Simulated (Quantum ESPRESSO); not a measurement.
# Resistivity of NbC from phonon scattering

NbC (space group Fm3̄m, No. 225); a = 4.486 Å. Computed with PBE in Quantum ESPRESSO: phonons by linear response on 3 × 3 × 3 wavevectors and couplings interpolated to a 32 × 32 × 32 mesh.

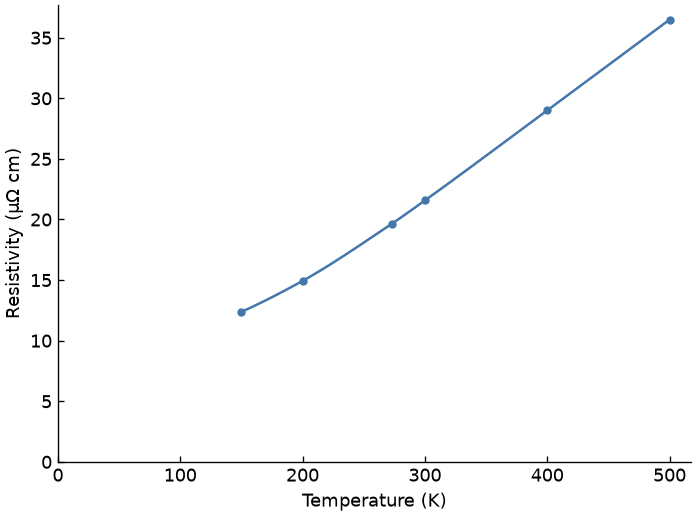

At 300 K scattering by phonons gives 21.6 μΩ cm. Above room temperature the resistivity rises as T to the power 1.03, in proportion to T, as the number of phonons does. Impurities, defects and surfaces, which add to the resistivity of a real sample, are left out.

Wall times in the study that this comes from, which may hold more runs than are used here (PBE, NbC, 2 atoms, k-mesh 9×9×9, cutoff 1115.7 eV), all on 8 MPI ranks of Arm Neoverse V2, shared host:

| program | run | q-mesh | fine q-mesh | dense mesh | wall time |
| --- | --- | --- | --- | --- | --- |
| Quantum ESPRESSO's pw.x | SCF | – | – | – | 3.9 s |
| Quantum ESPRESSO's ph.x | phonons by linear response | 3×3×3 | – | – | 5.3 min |
| Quantum ESPRESSO's epw.x | resistivity from the Boltzmann equation | 3×3×3 | 16×16×16 | 32×32×32 | 9.7 min |

Each time is that of one step. Some steps read the files of earlier runs, which need not all be listed here.

[This study's Quantum ESPRESSO runs used version 7.5.]
